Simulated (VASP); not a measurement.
# Au: electron bands

Gold (Au) (space group Fm3̄m, No. 225); a = 4.100 Å. These bands were calculated in VASP with the PBE functional (11 × 11 × 11 k-points). Zero is the Fermi level.

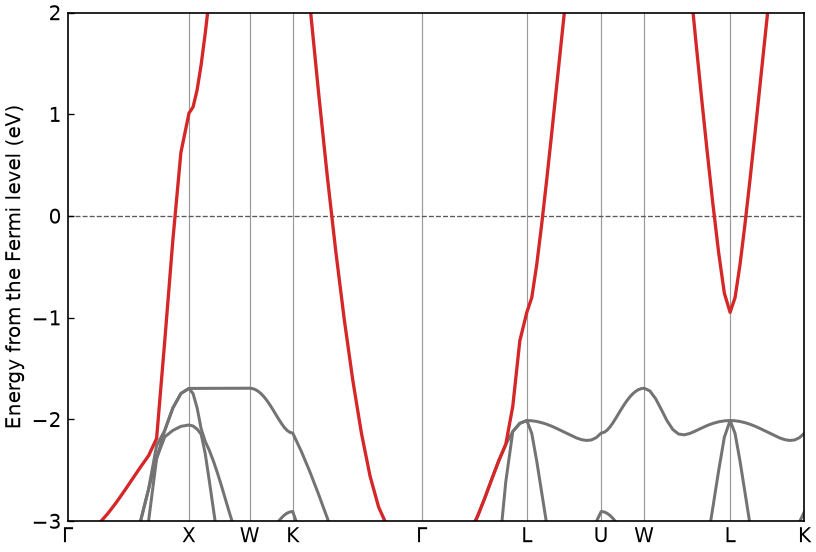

There is no gap: one band passes through the Fermi level on the path. It runs from −3.25 eV between Γ and L (about 27 % of the way from Γ) to 4.70 eV between W and X (about 20 % of the way from W). The run leaves out spin–orbit coupling, which for Au splits and shifts bands noticeably.

Measured cost: 25 s on 2 MPI ranks of AMD EPYC 7R43 (Zen 3), shared host (VASP, SCF and bands, PBE+D3(BJ), Au, 1 atom, k-mesh 11×11×11, cutoff 400 eV).
